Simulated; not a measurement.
# Neighbours in PbI₂, shell by shell

PbI₂ in the trigonal space group P3̄m1, a = 4.547 Å and c = 7.058 Å. This is the relaxed structure, by PBEsol.

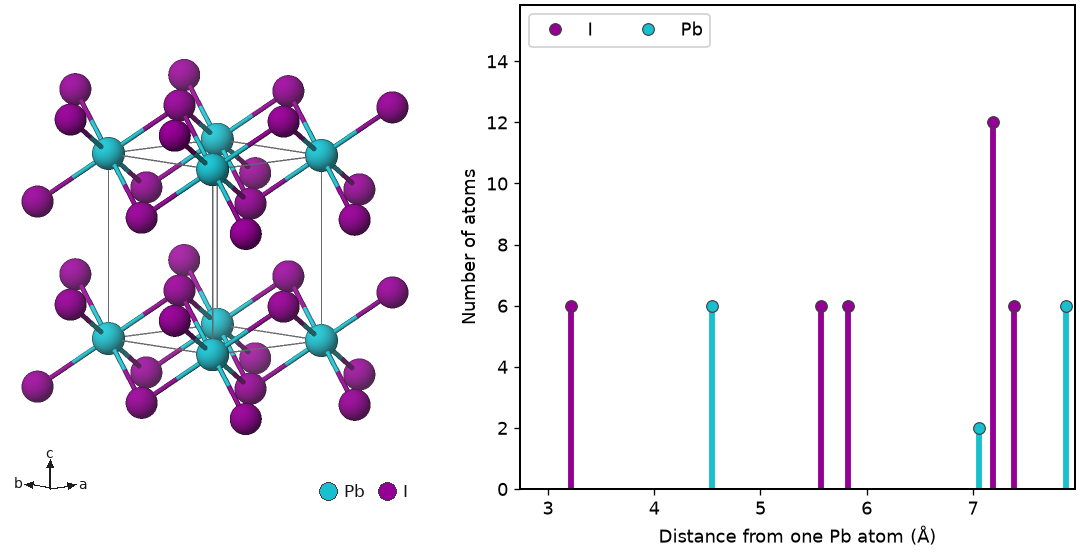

Counting outward from one Pb, the atoms come in shells: 6 I at 3.22 Å, 6 Pb at 4.55 Å, 6 I at 5.57 Å and 6 I at 5.82 Å. These are the distances at which a pair distribution function of the crystal peaks. The nearest other Pb atoms lie 4.55 Å away, 1.41 times as far as the first shell.

| distance (Å) | element | atoms |
| --- | --- | --- |
| 3.217 | I | 6 |
| 4.547 | Pb | 6 |
| 5.570 | I | 6 |
| 5.823 | I | 6 |
| 7.058 | Pb | 2 |
| 7.190 | I | 12 |
| 7.388 | I | 6 |
| 7.875 | Pb | 6 |

Cost of the run (cell relaxation, PBEsol, PbI2, 3 atoms, k-mesh 6×6×4, cutoff 420 eV): 14 s of wall time on 4 threads of Intel Xeon at 2.50GHz (Skylake/Cascade Lake), shared host.
